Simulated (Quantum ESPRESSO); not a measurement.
## Ta$_{2}$C: fields calculation

- system: Ta$_{2}$C (P1, 3 atoms in the cell)
- method: Kohn-Sham DFT of a periodic cell, B86bPBE, GBRV 1.5 PBE, no spin polarisation (Quantum ESPRESSO 7.5)

The structure derives from an entry of the Crystallography Open Database.

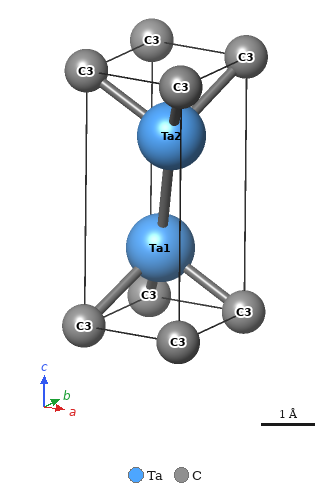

The structure as given in the input (ball-and-stick view of the cell of the calculation, seen slightly off an axis; atoms are numbered from 1 in the order of the input). Near neighbours in the crystal (not all of them lie inside the picture): Ta has 3 C at 2.08 to 2.24 Å and 12 Ta at 2.95 to 3.17 Å; C has 6 Ta at 2.08 to 2.24 Å.

Input:
```
&CONTROL
  calculation = 'scf'
  prefix = 'pwscf'
  outdir = './tmp'
  pseudo_dir = './pseudo'
  tprnfor = .true.
  tstress = .true.
  disk_io = 'low'
/
&SYSTEM
  ibrav = 0
  nat = 3
  ntyp = 2
  ecutwfc = 45
  ecutrho = 360
  nbnd = 22
  input_dft = 'b86bpbe'
  occupations = 'smearing'
  smearing = 'gaussian'
  degauss = 0.00734986
/
&ELECTRONS
  conv_thr = 6d-10
  electron_maxstep = 120
  mixing_beta = 0.5
  mixing_mode = 'local-TF'
/
ATOMIC_SPECIES
Ta   180.9479 ta_pbe_v1.uspp.F.UPF
C     12.0110 c_pbe_v1.2.uspp.F.UPF
CELL_PARAMETERS angstrom
   3.1075348300   -0.0141617900    0.0828127600
  -1.5660318800    2.6825198500    0.0376624900
   0.1318860600    0.1454040600    4.9701865400
ATOMIC_POSITIONS crystal
Ta     0.3351673900    0.6679939500    0.2494270100
Ta     0.6700824000    0.3346459500    0.7495825400
C      0.9947502100    0.9973600900    0.0009904500
K_POINTS automatic
10 10 6 0 0 0
```

File pp_density.in:
```
&INPUTPP
  prefix = 'pwscf'
  outdir = './tmp'
  filplot = 'density.dat'
  plot_num = 0
/
&PLOT
  nfile = 1
  filepp(1) = 'density.dat'
  iflag = 3
  output_format = 6
  fileout = 'density.cube'
/
```

File pp_potential.in:
```
&INPUTPP
  prefix = 'pwscf'
  outdir = './tmp'
  filplot = 'potential.dat'
  plot_num = 11
/
&PLOT
  nfile = 1
  filepp(1) = 'potential.dat'
  iflag = 3
  output_format = 6
  fileout = 'potential.cube'
/
```

File pp_potential_ks.in:
```
&INPUTPP
  prefix = 'pwscf'
  outdir = './tmp'
  filplot = 'potential_ks.dat'
  plot_num = 1
/
&PLOT
  nfile = 1
  filepp(1) = 'potential_ks.dat'
  iflag = 3
  output_format = 6
  fileout = 'potential_ks.cube'
/
```

Launch command:
```bash
OMP_NUM_THREADS=1 pw.x -in pw.in > pw.out
OMP_NUM_THREADS=1 pp.x -in pp_density.in > pp_density.out
OMP_NUM_THREADS=1 pp.x -in pp_potential.in > pp_potential.out
OMP_NUM_THREADS=1 pp.x -in pp_potential_ks.in > pp_potential_ks.out
```

The program's output:
```
This program is part of the open-source Quantum ESPRESSO suite
     for quantum simulation of materials; please cite
         "P. Giannozzi et al., J. Phys.:Condens. Matter 21 395502 (2009);
         "P. Giannozzi et al., J. Phys.:Condens. Matter 29 465901 (2017);
         "P. Giannozzi et al., J. Chem. Phys. 152 154105 (2020);
          URL
     in publications or presentations arising from this work. More details at

     IMPORTANT: XC functional enforced from input :
     Exchange-correlation= B86BPBE
                           (   1   4  22   4   0   0   0)
     Any further DFT definition will be discarded
     Please, verify this is what you really want

     G-vector sticks info
     --------------------
     sticks:   dense  smooth     PW     G-vecs:    dense   smooth      PW
     Sum         847     429    151                32119    11393    2279

     Using Slab Decomposition

     bravais-lattice index     =            0
     lattice parameter (alat)  =       5.8745  a.u.
     unit-cell volume          =     278.4101 (a.u.)^3
     number of atoms/cell      =            3
     number of atomic types    =            2
     number of electrons       =        30.00
     number of Kohn-Sham states=           22
     kinetic-energy cutoff     =      45.0000  Ry
     charge density cutoff     =     360.0000  Ry
     scf convergence threshold =      6.0E-10
     mixing beta               =       0.5000
     number of iterations used =            8  local-TF  mixing
     Exchange-correlation= B86BPBE
                           (   1   4  22   4   0   0   0)

     celldm(1)=   5.874536  celldm(2)=   0.000000  celldm(3)=   0.000000
     celldm(4)=   0.000000  celldm(5)=   0.000000  celldm(6)=   0.000000

     crystal axes: (cart. coord. in units of alat)
               a(1) = (   0.999635  -0.004556   0.026639 )
               a(2) = (  -0.503763   0.862916   0.012115 )
               a(3) = (   0.042425   0.046774   1.598814 )

     reciprocal axes: (cart. coord. in units 2 pi/alat)
               b(1) = (  1.004208  0.586863 -0.043816 )
               b(2) = (  0.006211  1.162968 -0.034188 )
               b(3) = ( -0.016779 -0.018591  0.626453 )

     PseudoPot. # 1 for Ta read from file:
     ta_pbe_v1.uspp.F.UPF
     Pseudo is Ultrasoft + core correction, Zval = 13.0
     Generated by new atomic code, or converted to UPF format
     Using radial grid of  921 points,  7 beta functions with:
                l(1) =   0
                l(2) =   0
                l(3) =   1
                l(4) =   1
                l(5) =   2
                l(6) =   2
                l(7) =   3
     Q(r) pseudized with  6 coefficients,  rinner =    1.300   1.300   1.300
                                                       1.300   1.300   1.300
                                                       1.300

     PseudoPot. # 2 for C  read from file:
     c_pbe_v1.2.uspp.F.UPF
     Pseudo is Ultrasoft + core correction, Zval =  4.0
     Generated by new atomic code, or converted to UPF format
     Using radial grid of  721 points,  4 beta functions with:
                l(1) =   0
                l(2) =   0
                l(3) =   1
                l(4) =   1
     Q(r) pseudized with  8 coefficients,  rinner =    1.100   1.100   1.100

     atomic species   valence    mass     pseudopotential
     Ta               13.00   180.94790     Ta( 1.00)
     C                 4.00    12.01100     C ( 1.00)

     No symmetry found

   Cartesian axes

     site n.     atom                  positions (alat units)
         1        Ta     tau(   1) = (   0.0091166   0.5865621   0.4158090  )
         2        Ta     tau(   2) = (   0.5330567   0.3207793   1.2203481  )
         3        C      tau(   3) = (   0.4919962   0.8561522   0.0401663  )

     number of k points=   304  Gaussian smearing, width (Ry)=  0.0073

     Number of k-points >= 100: set verbosity='high' to print them.

     Dense  grid:    32119 G-vectors     FFT dimensions: (  36,  36,  60)

     Smooth grid:    11393 G-vectors     FFT dimensions: (  25,  25,  45)

     Initial potential from superposition of free atoms

     starting charge      29.9977, renormalised to      30.0000

     negative rho (up, down):  1.884E-01 0.000E+00
     Starting wfcs are   30 randomized atomic wfcs

     Self-consistent Calculation

     iteration #  1     ecut=    45.00 Ry     beta= 0.50
     Davidson diagonalization with overlap
     ethr =  1.00E-02,  avg # of iterations =  2.0

     negative rho (up, down):  1.902E-01 0.000E+00

     total energy              =    -295.59503388 Ry
     estimated scf accuracy    <       0.70928346 Ry

     iteration #  2     ecut=    45.00 Ry     beta= 0.50
     Davidson diagonalization with overlap
     ethr =  2.36E-03,  avg # of iterations =  1.9

     negative rho (up, down):  1.941E-01 0.000E+00

     total energy              =    -295.60109973 Ry
     estimated scf accuracy    <       0.11519553 Ry

     iteration #  3     ecut=    45.00 Ry     beta= 0.50
     Davidson diagonalization with overlap
     ethr =  3.84E-04,  avg # of iterations =  2.4

     negative rho (up, down):  1.983E-01 0.000E+00

     total energy              =    -295.62048280 Ry
     estimated scf accuracy    <       0.00596861 Ry

     iteration #  4     ecut=    45.00 Ry     beta= 0.50
     Davidson diagonalization with overlap
     ethr =  1.99E-05,  avg # of iterations =  3.5

     negative rho (up, down):  2.000E-01 0.000E+00

     total energy              =    -295.62084544 Ry
     estimated scf accuracy    <       0.00079920 Ry

     iteration #  5     ecut=    45.00 Ry     beta= 0.50
     Davidson diagonalization with overlap
     ethr =  2.66E-06,  avg # of iterations =  3.6

     negative rho (up, down):  2.000E-01 0.000E+00

     total energy              =    -295.62095818 Ry
     estimated scf accuracy    <       0.00001171 Ry

     iteration #  6     ecut=    45.00 Ry     beta= 0.50
     Davidson diagonalization with overlap
     ethr =  3.90E-08,  avg # of iterations =  3.2

     negative rho (up, down):  2.001E-01 0.000E+00

     total energy              =    -295.62096289 Ry
     estimated scf accuracy    <       0.00000678 Ry

     iteration #  7     ecut=    45.00 Ry     beta= 0.50
     Davidson diagonalization with overlap
     ethr =  2.26E-08,  avg # of iterations =  2.0

     negative rho (up, down):  2.001E-01 0.000E+00

     total energy              =    -295.62096341 Ry
     estimated scf accuracy    <       0.00000044 Ry

     iteration #  8     ecut=    45.00 Ry     beta= 0.50
     Davidson diagonalization with overlap
     ethr =  1.47E-09,  avg # of iterations =  3.0

     negative rho (up, down):  2.001E-01 0.000E+00

     total energy              =    -295.62096349 Ry
     estimated scf accuracy    <          7.7E-09 Ry

     iteration #  9     ecut=    45.00 Ry     beta= 0.50
     Davidson diagonalization with overlap
     ethr =  2.58E-11,  avg # of iterations =  2.4

     negative rho (up, down):  2.001E-01 0.000E+00

     End of self-consistent calculation

     Number of k-points >= 100: set verbosity='high' to print the bands.

     the Fermi energy is    18.5664 ev

!    total energy              =    -295.62096349 Ry
     estimated scf accuracy    <          2.2E-10 Ry
     smearing contrib. (-TS)   =      -0.00024695 Ry
     internal energy E=F+TS    =    -295.62071655 Ry

     The total energy is F=E-TS. E is the sum of the following terms:
     one-electron contribution =     -29.79501742 Ry
     hartree contribution      =      30.94451424 Ry
     xc contribution           =     -88.49317406 Ry
     ewald contribution        =    -208.27703930 Ry

     convergence has been achieved in   9 iterations

     negative rho (up, down):  2.001E-01 0.000E+00

     Forces acting on atoms (cartesian axes, Ry/au):

     atom    1 type  1   force =    -0.02856127   -0.02596239    0.03145361
     atom    2 type  1   force =     0.01150401    0.01639758   -0.02338129
     atom    3 type  2   force =     0.01705726    0.00956481   -0.00807233

     Total force =     0.062247     Total SCF correction =     0.000097

     Computing stress (Cartesian axis) and pressure

     negative rho (up, down):  2.001E-01 0.000E+00
          total   stress  (Ry/bohr**3)                   (kbar)     P=       70.64
   0.00068051   0.00033708  -0.00076075          100.11       49.59     -111.91
   0.00033708   0.00036400  -0.00070222           49.59       53.55     -103.30
  -0.00076075  -0.00070222   0.00039604         -111.91     -103.30       58.26

=------------------------------------------------------------------------------=
   JOB DONE.
=------------------------------------------------------------------------------=
```

File pp_density.out:
```
This program is part of the open-source Quantum ESPRESSO suite
     for quantum simulation of materials; please cite
         "P. Giannozzi et al., J. Phys.:Condens. Matter 21 395502 (2009);
         "P. Giannozzi et al., J. Phys.:Condens. Matter 29 465901 (2017);
         "P. Giannozzi et al., J. Chem. Phys. 152 154105 (2020);
          URL
     in publications or presentations arising from this work. More details at

     ./tmp/pwscf.save/

     IMPORTANT: XC functional enforced from input :
     Exchange-correlation= B86BPBE
                           (   1   4  22   4   0   0   0)
     Any further DFT definition will be discarded
     Please, verify this is what you really want

     G-vector sticks info
     --------------------
     sticks:   dense  smooth     PW     G-vecs:    dense   smooth      PW
     Sum         847     429    151                32119    11393    2279

     Using Slab Decomposition

     negative rho (up, down):  2.001E-01 0.000E+00

     Calling punch_plot, plot_num =   0
     Writing data to file  density.dat
     Reading data from file  density.dat

     Writing data to be plotted to file density.cube
     Plot Type: 3D                     Output format: Gaussian cube

=------------------------------------------------------------------------------=
   JOB DONE.
=------------------------------------------------------------------------------=
```

File pp_potential.out:
```
This program is part of the open-source Quantum ESPRESSO suite
     for quantum simulation of materials; please cite
         "P. Giannozzi et al., J. Phys.:Condens. Matter 21 395502 (2009);
         "P. Giannozzi et al., J. Phys.:Condens. Matter 29 465901 (2017);
         "P. Giannozzi et al., J. Chem. Phys. 152 154105 (2020);
          URL
     in publications or presentations arising from this work. More details at

     ./tmp/pwscf.save/

     IMPORTANT: XC functional enforced from input :
     Exchange-correlation= B86BPBE
                           (   1   4  22   4   0   0   0)
     Any further DFT definition will be discarded
     Please, verify this is what you really want

     G-vector sticks info
     --------------------
     sticks:   dense  smooth     PW     G-vecs:    dense   smooth      PW
     Sum         847     429    151                32119    11393    2279

     Using Slab Decomposition

     negative rho (up, down):  2.001E-01 0.000E+00

     Calling punch_plot, plot_num =  11
     Writing data to file  potential.dat
     Reading data from file  potential.dat

     Writing data to be plotted to file potential.cube
     Plot Type: 3D                     Output format: Gaussian cube

=------------------------------------------------------------------------------=
   JOB DONE.
=------------------------------------------------------------------------------=
```

File pp_potential_ks.out:
```
This program is part of the open-source Quantum ESPRESSO suite
     for quantum simulation of materials; please cite
         "P. Giannozzi et al., J. Phys.:Condens. Matter 21 395502 (2009);
         "P. Giannozzi et al., J. Phys.:Condens. Matter 29 465901 (2017);
         "P. Giannozzi et al., J. Chem. Phys. 152 154105 (2020);
          URL
     in publications or presentations arising from this work. More details at

     ./tmp/pwscf.save/

     IMPORTANT: XC functional enforced from input :
     Exchange-correlation= B86BPBE
                           (   1   4  22   4   0   0   0)
     Any further DFT definition will be discarded
     Please, verify this is what you really want

     G-vector sticks info
     --------------------
     sticks:   dense  smooth     PW     G-vecs:    dense   smooth      PW
     Sum         847     429    151                32119    11393    2279

     Using Slab Decomposition

     negative rho (up, down):  2.001E-01 0.000E+00

     Calling punch_plot, plot_num =   1
     Writing data to file  potential_ks.dat
     Reading data from file  potential_ks.dat

     Writing data to be plotted to file potential_ks.cube
     Plot Type: 3D                     Output format: Gaussian cube

=------------------------------------------------------------------------------=
   JOB DONE.
=------------------------------------------------------------------------------=
```

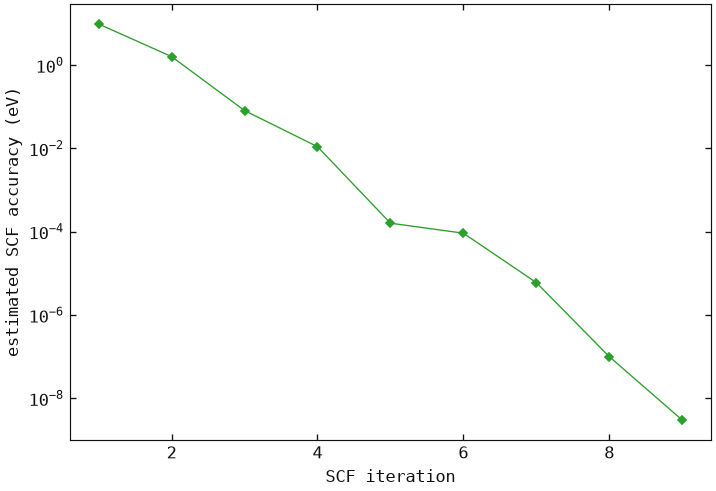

Convergence of the self-consistent field: estimated SCF accuracy against the iteration. The field takes 9 iterations in all.

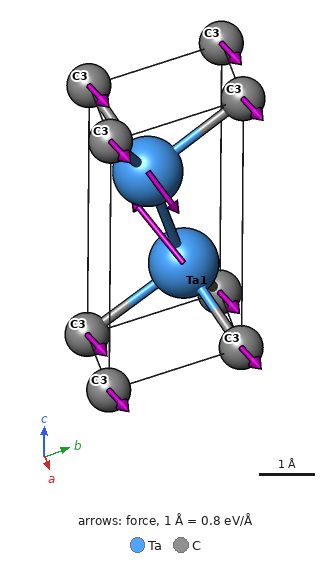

Forces on the atoms as pink arrows (ball-and-stick view of the cell of the calculation, seen at an oblique angle; atoms are numbered from 1 in the order of the input). The largest act on Ta1 (1.28 eV/Å); Ta2 (0.79 eV/Å); C3 (0.54 eV/Å). The geometry is not a stationary point of this energy.

Summary:

- outcome: converged
- space group (tolerance 0.01 Å): P1 (1)
- electrons treated: 30
- free energy: −4022.1281 eV
- Fermi energy of the self-consistent step: 18.566 eV
- gap on the k-point mesh: none (metallic)
- pressure: 7.06 GPa
- largest force (length of the vector): 1.280 eV/Å
- hardware: 1 thread of Intel Xeon @ 2.90GHz (Ice Lake), 16 GiB of memory available, shared host
- wall time: 92 s
- peak memory: 0.38 GiB

Remarks:

Settings chosen away from the usual ones: mixing_mode set to local-TF. Further notes kept with the run: potentials made for another functional. Notes on the run: negative rho. Points of doubt noted for this run: potentials made for another functional. Spin–orbit coupling is left out, which matters for Ta.
